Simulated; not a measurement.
# Relaxation around Cs on the Na site in Na₂MoO₄

Cs on the Na site in Na₂MoO₄, a crystal with space group Fd3̄m: neutral, in a supercell of 56 atoms. The atoms were relaxed with PBEsol.

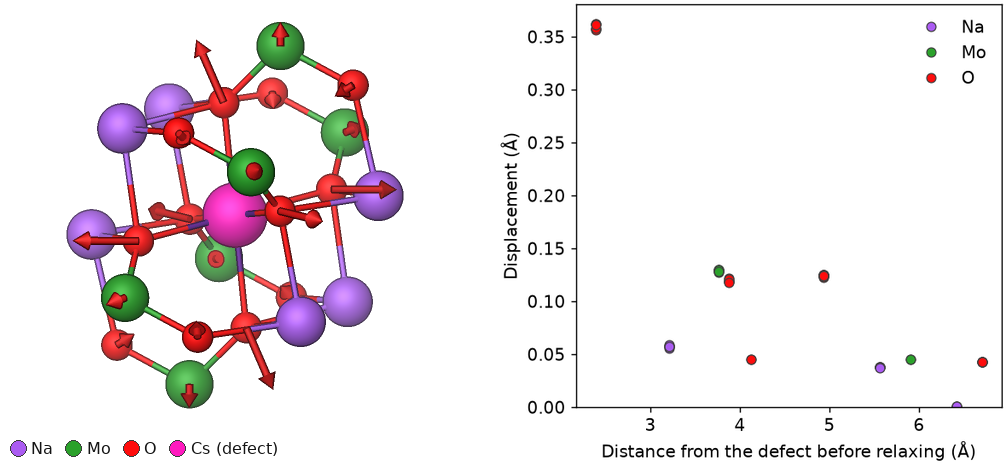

Left: the surroundings of the defect before relaxing, with arrows 4 times as long as the displacements. Right: how far each other atom moves.

The nearest neighbours of the Cs atom are six O. Their distance from it grows from 2.39 to 2.73 Å on average. The largest displacement of another atom is 0.36 Å; beyond 4.5 Å, half the shortest distance between a defect and its periodic image, no atom moves by more than 0.13 Å.

Cost of the run (relaxation of atoms, PBEsol, CsNa15Mo8O32, 56 atoms, k-mesh 1×1×1, cutoff 420 eV): 28 s of wall time on 4 threads of Arm Neoverse V1, shared host.
